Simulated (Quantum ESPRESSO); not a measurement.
**FeB: non-collinear starts**

Wanted: energies and final angles of several spin textures of FeB

Program: Quantum ESPRESSO 7.5. Level of theory: PBE; plane waves with unnamed-code NC SR PBE potentials, no spin-orbit coupling. Results are calculated unless marked as measured.

**1. The structure**

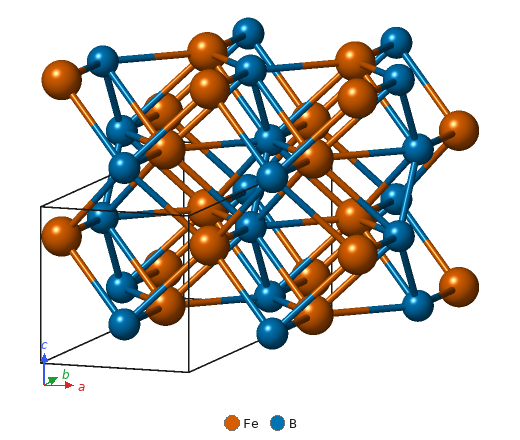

Start, viewed slightly off an axis; iron orange, boron blue. 2×1×2 cells are drawn. This picture shows the conventional cell, with its axes. Some periodic images of atoms are drawn too.

The cell comes from Materials Project 2023-11-01, a database of computed structures, and need not be the stable phase.

**2. Start 1: collinear parallel**

pw.in

```
&CONTROL
  calculation = 'scf'
  prefix = 'pwscf'
  outdir = './tmp'
  pseudo_dir = './pseudo'
  disk_io = 'nowf'
/
&SYSTEM
  ibrav = 0
  celldm(1) = 8
  nat = 4
  ntyp = 2
  ecutwfc = 76
  nbnd = 54
  occupations = 'smearing'
  smearing = 'mp'
  degauss = 0.01469973
  noncolin = .true.
  starting_magnetization(1) = 0.175
  angle1(1) = 0
  angle2(1) = 0
  starting_magnetization(2) = 0
/
&ELECTRONS
  conv_thr = 4d-08
  electron_maxstep = 150
  mixing_beta = 0.3
/
ATOMIC_SPECIES
Fe     55.8450 Fe.upf
B      10.8100 B.upf
CELL_PARAMETERS alat
   0.3430918768973   -0.8957054489198    0.0000000000000
   0.3430918768973    0.8957054489198    0.0000000000000
   0.0000000000000    0.0000000000000    0.6899321625680
ATOMIC_POSITIONS crystal
Fe      0.8542301400    0.1457698600    0.7500000000
Fe      0.1457698600    0.8542301400    0.2500000000
B       0.5666097400    0.4333902600    0.7500000000
B       0.4333902600    0.5666097400    0.2500000000
K_POINTS automatic
6 6 6 0 0 0
```

Started as:

```sh
OMP_NUM_THREADS=1 mpirun -n 4 pw.x -nk 4 -in pw.in > pw.out
```

The program printed:

```text
Program PWSCF v.7.5 starts

     Fixed quantization axis for GGA:     0.000000    0.000000    1.000000
     Message from routine setup:
     using ibrav=0 with symmetry is DISCOURAGED, use correct ibrav instead

     K-points division:     npool     =       4
     Subspace diagonalization in iterative solution of the eigenvalue problem:

     bravais-lattice index     =            0
     lattice parameter (alat)  =       8.0000  a.u.
     unit-cell volume          =     217.1111 (a.u.)^3
     number of atoms/cell      =            4
     number of atomic types    =            2
     number of electrons       =        38.00
     number of Kohn-Sham states=           54
     kinetic-energy cutoff     =      76.0000  Ry
     charge density cutoff     =     304.0000  Ry
     scf convergence threshold =      4.0E-08
     mixing beta               =       0.3000
     number of iterations used =            8  plain     mixing
     Exchange-correlation= PBE
                           (   1   4   3   4   0   0   0)
     Noncollinear calculation without spin-orbit

     celldm(1)=   8.000000  celldm(2)=   0.000000  celldm(3)=   0.000000
     celldm(4)=   0.000000  celldm(5)=   0.000000  celldm(6)=   0.000000

     crystal axes: (cart. coord. in units of alat)
               a(1) = (   0.343092  -0.895705   0.000000 )
               a(2) = (   0.343092   0.895705   0.000000 )
               a(3) = (   0.000000   0.000000   0.689932 )

     reciprocal axes: (cart. coord. in units 2 pi/alat)
               b(1) = (  1.457336 -0.558219  0.000000 )
               b(2) = (  1.457336  0.558219 -0.000000 )
               b(3) = ( -0.000000  0.000000  1.449418 )

     PseudoPot. # 1 for Fe read from file:
     Fe.upf
     Pseudo is Norm-conserving + core correction, Zval = 16.0
    unnamed make-channels, of a published file: Generated using ONCVPSP code by D. R.

     PseudoPot. # 2 for B  read from file:
     B.upf
     Pseudo is Norm-conserving + core correction, Zval =  3.0
    unnamed make-channels, of a published file: Generated using ONCVPSP code by D. R.

     atomic species   valence    mass     pseudopotential
     Fe               16.00    55.84500     Fe( 1.00)
     B                 3.00    10.81000     B ( 1.00)

      8 Sym. Ops., with inversion, found ( 4 have fractional translation)

   Cartesian axes

     site n.     atom                  positions (alat units)
         1        Fe     tau(   1) = (   0.3430919  -0.6345717   0.5174491  )
         2        Fe     tau(   2) = (   0.3430919   0.6345717   0.1724830  )
         3        B      tau(   3) = (   0.3430919  -0.1193254   0.5174491  )
         4        B      tau(   4) = (   0.3430919   0.1193254   0.1724830  )

     number of k points=    52  Methfessel-Paxton smearing, width (Ry)=  0.0147
                       cart. coord. in units 2pi/alat
        k(    1) = (   0.0000000   0.0000000   0.0000000), wk =   0.0046296
        k(    2) = (   0.0000000   0.0000000   0.2415696), wk =   0.0092593
        k(    3) = (   0.0000000   0.0000000   0.4831393), wk =   0.0092593
        k(    4) = (   0.0000000   0.0000000  -0.7247089), wk =   0.0046296
        k(    5) = (   0.2428893   0.0930365   0.0000000), wk =   0.0185185
        [... 47 further k-points ...]

     Dense  grid:    19447 G-vectors     FFT dimensions: (  45,  45,  32)

     Generating pointlists ...
     new r_m :   0.2090 (alat units)  1.6724 (a.u.) for type    1
     new r_m :   0.1730 (alat units)  1.3843 (a.u.) for type    2

     Initial potential from superposition of free atoms

     starting charge      37.9987, renormalised to      38.0000

 ==============================================================================
     atom number    1 relative position :    0.3431  -0.6346   0.5174
     charge :    13.809720  (integrated on a sphere of radius 0.209)
     magnetization :          0.000000    0.000000    2.370593
     magnetization/charge:    0.000000    0.000000    0.171661
     polar coord.: r, theta, phi [deg] :     2.370593    0.000000  360.000000

 ==============================================================================

 ==============================================================================
     atom number    2 relative position :    0.3431   0.6346   0.1725
     charge :    13.809720  (integrated on a sphere of radius 0.209)
     magnetization :          0.000000    0.000000    2.370593
     magnetization/charge:    0.000000    0.000000    0.171661
     polar coord.: r, theta, phi [deg] :     2.370593    0.000000  360.000000

 ==============================================================================

 ==============================================================================
     atom number    3 relative position :    0.3431  -0.1193   0.5174
     charge :     1.368782  (integrated on a sphere of radius 0.173)
     magnetization :          0.000000    0.000000    0.043142
     magnetization/charge:    0.000000    0.000000    0.031518
     polar coord.: r, theta, phi [deg] :     0.043142    0.000000  360.000000

 ==============================================================================

 ==============================================================================
     atom number    4 relative position :    0.3431   0.1193   0.1725
     charge :     1.368782  (integrated on a sphere of radius 0.173)
     magnetization :          0.000000    0.000000    0.043142
     magnetization/charge:    0.000000    0.000000    0.031518
     polar coord.: r, theta, phi [deg] :     0.043142    0.000000  360.000000

 ==============================================================================
     Starting wfcs are   56 randomized atomic wfcs

     Self-consistent Calculation

     iteration #  1     ecut=    76.00 Ry     beta= 0.30
     Davidson diagonalization with overlap
     ethr =  1.00E-02,  avg # of iterations =  4.4

     total energy              =    -532.09793605 Ry
     estimated scf accuracy    <       0.38820252 Ry

     total magnetization       =    -0.00     0.00     3.91 Bohr mag/cell
     absolute magnetization    =     4.16 Bohr mag/cell

     iteration #  2     ecut=    76.00 Ry     beta= 0.30
     Davidson diagonalization with overlap
     ethr =  1.02E-03,  avg # of iterations =  2.4

     total energy              =    -532.18219070 Ry
     estimated scf accuracy    <       0.11059163 Ry

     total magnetization       =    -0.00     0.00     3.51 Bohr mag/cell
     absolute magnetization    =     3.86 Bohr mag/cell

     [... further iterations left out ...]

     iteration # 11     ecut=    76.00 Ry     beta= 0.30
     Davidson diagonalization with overlap
     ethr =  3.50E-10,  avg # of iterations =  2.1

     total energy              =    -532.20987752 Ry
     estimated scf accuracy    <       0.00000006 Ry

     total magnetization       =     0.00     0.00     3.14 Bohr mag/cell
     absolute magnetization    =     3.46 Bohr mag/cell

     iteration # 12     ecut=    76.00 Ry     beta= 0.30
     Davidson diagonalization with overlap
     ethr =  1.68E-10,  avg # of iterations =  2.1

 ==============================================================================
     atom number    1 relative position :    0.3431  -0.6346   0.5174
     charge :    13.724885  (integrated on a sphere of radius 0.209)
     magnetization :          0.000000   -0.000000    1.578287
     magnetization/charge:    0.000000   -0.000000    0.114995
     polar coord.: r, theta, phi [deg] :     1.578287    0.000000  360.000000

 ==============================================================================

 ==============================================================================
     atom number    2 relative position :    0.3431   0.6346   0.1725
     charge :    13.724885  (integrated on a sphere of radius 0.209)
     magnetization :         -0.000000   -0.000000    1.578287
     magnetization/charge:   -0.000000   -0.000000    0.114995
     polar coord.: r, theta, phi [deg] :     1.578287    0.000000  360.000000

 ==============================================================================

 ==============================================================================
     atom number    3 relative position :    0.3431  -0.1193   0.5174
     charge :     1.410406  (integrated on a sphere of radius 0.173)
     magnetization :         -0.000000   -0.000000   -0.036759
     magnetization/charge:   -0.000000   -0.000000   -0.026063
     polar coord.: r, theta, phi [deg] :     0.036759  180.000000  360.000000

 ==============================================================================

 ==============================================================================
     atom number    4 relative position :    0.3431   0.1193   0.1725
     charge :     1.410406  (integrated on a sphere of radius 0.173)
     magnetization :          0.000000   -0.000000   -0.036759
     magnetization/charge:    0.000000   -0.000000   -0.026063
     polar coord.: r, theta, phi [deg] :     0.036759  180.000000  360.000000

 ==============================================================================

     End of self-consistent calculation

     [... lines left out ...]
     the Fermi energy is    18.4076 ev

!    total energy              =    -532.20987760 Ry
     estimated scf accuracy    <          3.9E-09 Ry
     smearing contrib. (-TS)   =      -0.00000955 Ry
     internal energy E=F+TS    =    -532.20986805 Ry

     The total energy is F=E-TS. E is the sum of the following terms:
     one-electron contribution =    -221.83168747 Ry
     hartree contribution      =     137.33746727 Ry
     xc contribution           =     -98.92589705 Ry
     ewald contribution        =    -348.78975080 Ry

     total magnetization       =    -0.00     0.00     3.13 Bohr mag/cell
     absolute magnetization    =     3.46 Bohr mag/cell

     convergence has been achieved in  12 iterations

=------------------------------------------------------------------------------=
   JOB DONE.
=------------------------------------------------------------------------------=
```

Elapsed: 84 s, on 4 MPI ranks of Arm Neoverse V1, shared host; peak memory 0.56 GiB.

Spin moment in the atom's sphere by atom:

```
atom  x (μB)  y (μB)  z (μB)  size
 Fe1    0.00    0.00    1.58  1.58
 Fe2    0.00    0.00    1.58  1.58
  B3    0.00    0.00   -0.04  0.04
  B4    0.00    0.00   -0.04  0.04
```

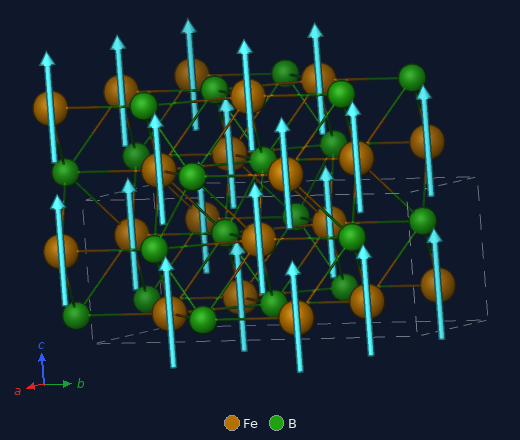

Spin moment in the atom's sphere as arrows, the longest 1.58 μB. 2×1×2 conventional cells are drawn. Some periodic images of atoms are drawn too.

Read from the output:

* smearing term TS: 1.30e-4 eV
* magnetization: 0, 0, 3.134 μB
* absolute magnetization: 3.46 μB
* final state: ferromagnetic

**3. Start 2: two sublattices 120 degrees apart**

pw.in, as its differences from that of step 2:

```diff
@@ -11,3 +11,3 @@
   nat = 4
-  ntyp = 2
+  ntyp = 3
   ecutwfc = 76
@@ -19,5 +19,8 @@
   starting_magnetization(1) = 0.175
-  angle1(1) = 0
+  angle1(1) = 90
   angle2(1) = 0
-  starting_magnetization(2) = 0
+  starting_magnetization(2) = 0.175
+  angle1(2) = 90
+  angle2(2) = 120
+  starting_magnetization(3) = 0
 /
@@ -29,3 +32,4 @@
 ATOMIC_SPECIES
-Fe     55.8450 Fe.upf
+Fe1    55.8450 Fe.upf
+Fe2    55.8450 Fe.upf
 B      10.8100 B.upf
@@ -36,4 +40,4 @@
 ATOMIC_POSITIONS crystal
-Fe      0.8542301400    0.1457698600    0.7500000000
-Fe      0.1457698600    0.8542301400    0.2500000000
+Fe1     0.8542301400    0.1457698600    0.7500000000
+Fe2     0.1457698600    0.8542301400    0.2500000000
 B       0.5666097400    0.4333902600    0.7500000000
```

The program printed:

```text
     [... lines left out ...]
Program PWSCF v.7.5 starts
     [... lines left out ...]
     number of atoms/cell      =            4
     [... lines left out ...]
     number of electrons       =        38.00
     number of Kohn-Sham states=           54
     kinetic-energy cutoff     =      76.0000  Ry
     charge density cutoff     =     304.0000  Ry
     scf convergence threshold =      4.0E-08
     [... lines left out ...]
     Noncollinear calculation without spin-orbit
     [... lines left out ...]
      2 Sym. Ops. (no inversion) found ( 1 have fractional translation)
     [... lines left out ...]
     number of k points=   120  Methfessel-Paxton smearing, width (Ry)=  0.0147
     [... lines left out ...]
     iteration # 64     ecut=    76.00 Ry     beta= 0.30
     [... lines left out ...]
     atom number    1 relative position :    0.3431  -0.6346   0.5174
     [... lines left out ...]
     magnetization :          0.796861    1.356022   -0.000000
     [... lines left out ...]
     atom number    2 relative position :    0.3431   0.6346   0.1725
     [... lines left out ...]
     magnetization :          0.794662    1.357181   -0.000000
     [... lines left out ...]
     atom number    3 relative position :    0.3431  -0.1193   0.5174
     [... lines left out ...]
     magnetization :         -0.018434   -0.031373   -0.000000
     [... lines left out ...]
     atom number    4 relative position :    0.3431   0.1193   0.1725
     [... lines left out ...]
     magnetization :         -0.018405   -0.031436    0.000000
     [... lines left out ...]
     the Fermi energy is    18.4058 ev
!    total energy              =    -532.20970143 Ry
     estimated scf accuracy    <       0.00000002 Ry
     smearing contrib. (-TS)   =      -0.00001258 Ry
     [... lines left out ...]
     total magnetization       =     1.58     2.70    -0.00 Bohr mag/cell
     absolute magnetization    =     3.44 Bohr mag/cell
     convergence has been achieved in  64 iterations
```

It took 19 min on 4 MPI ranks; peak memory 0.83 GiB; 75 min of CPU time.

Spin moment in the atom's sphere by atom:

```
atom  x (μB)  y (μB)  z (μB)  size
 Fe1    0.80    1.36    0.00  1.57
 Fe2    0.79    1.36    0.00  1.57
  B3   -0.02   -0.03    0.00  0.04
  B4   -0.02   -0.03    0.00  0.04
```

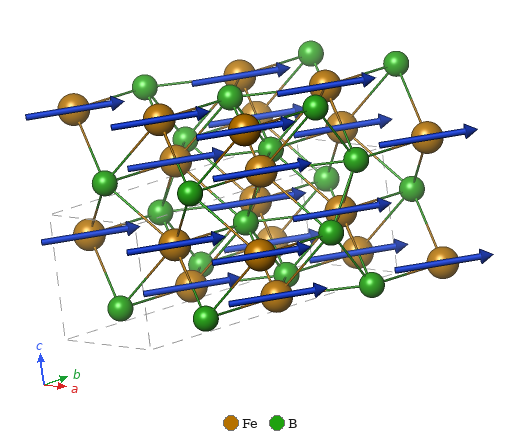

Spin moment in the atom's sphere as arrows, the longest 1.57 μB. 2×1×2 conventional cells are drawn. Some periodic images of atoms are drawn too.

Read from the output:

* smearing term TS: 1.71e-4 eV
* magnetization: 1.584, 2.701, 0 μB
* absolute magnetization: 3.444 μB
* final state: ferromagnetic

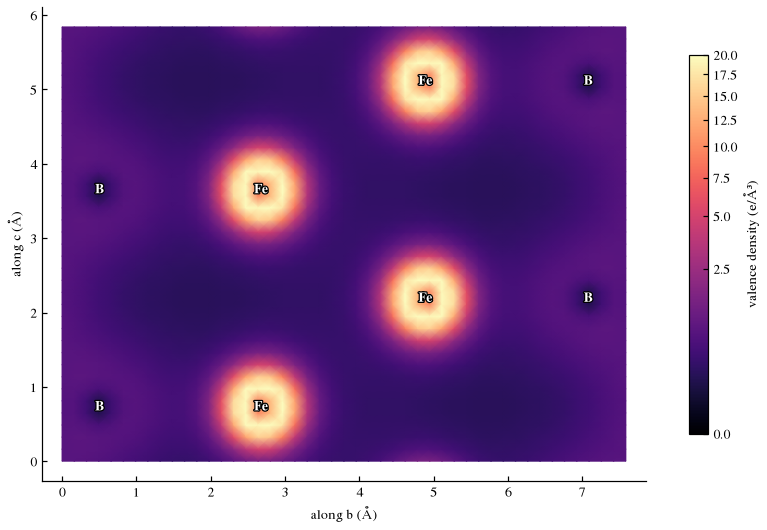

Valence density in the bc plane of the conventional cell at fractional x = 0.500, with atoms of Fe and B within 0.2 Å of it. It is the smooth field of the valence electrons, not physical close to the nuclei. The colour scale is stretched toward low values.

[end of part 1 of 2]

[Logs and program files are shortened in this print: banners, set-up blocks, solver, clock and traceback lines can be left out without a mark of their own.]

[Logs are printed without paths, hosts, clocks, repeated set-up lines and the standing remarks that a program may print on its own settings, such as how far it seeks lower states.]

[Hosts, paths, dates, database ids (printed as entryN), source tags and the programs' standing remarks are cut or masked in the printed files.]

[Where a cell is said to come from a database of computed structures, the database is the Materials Project.]
